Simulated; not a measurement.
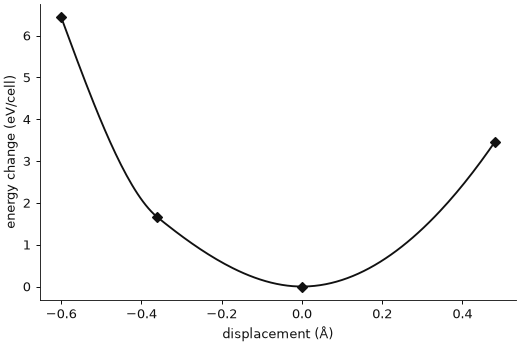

Plotted: energy change against displacement for Ta₄N₃, space group I4/mmm (No. 139).

Structure:
```
CELL_PARAMETERS angstrom
-2.17857 2.17857 4.27268
2.17857 -2.17857 4.27268
2.17857 2.17857 -4.27268
ATOMIC_POSITIONS crystal
Ta 0.00000 0.50000 0.50000
Ta 0.26075 0.26075 0.00000
Ta 0.50000 0.00000 0.50000
Ta 0.73925 0.73925 0.00000
N 0.75000 0.25000 0.50000
N 0.00000 0.00000 0.00000
N 0.25000 0.75000 0.50000
```

How it was computed, with an electronic-structure code: one atom of a crystal moved along a line, all else fixed, by plane-wave density functional theory with PAW datasets, free energies less that of the undisturbed cell; scalar-relativistic. Level: PBEsol, no spin polarisation.

- wave cutoff: 420 eV
- k mesh: 12×12×12
- occupations: Gaussian
- smearing width: 0.15 eV
- k shift: (0, 0, 0) (mesh steps)
- start: relaxed
- moved atom: 1
- direction: (0, 0, 1) (Cartesian unit vector)

The numbers behind the figure:

```json
{"displacement (Å)": "-0.60", "energy change (eV/cell)": "6.44"}
{"displacement (Å)": "-0.36", "energy change (eV/cell)": "1.66"}
{"displacement (Å)": "0.00", "energy change (eV/cell)": "0.00"}
{"displacement (Å)": "0.48", "energy change (eV/cell)": "3.45"}
```

Keep in mind: atoms far too close at some points of the scan; no spin polarisation, a magnetic state may lie lower.

Timing: 4 of the runs behind this (PBEsol single point; inputs of 7 atoms) needed 33 to 81 s of wall time each, on 2 threads of Intel Xeon at 2.5 GHz (Skylake/Cascade Lake). Launch command: `dft run input.yaml --threads 2 --pin off --max-ram 5120MiB --backend cpu --events-out ev --progress --plain --runs-dir out`. The hosts were shared, and the program was a development build.
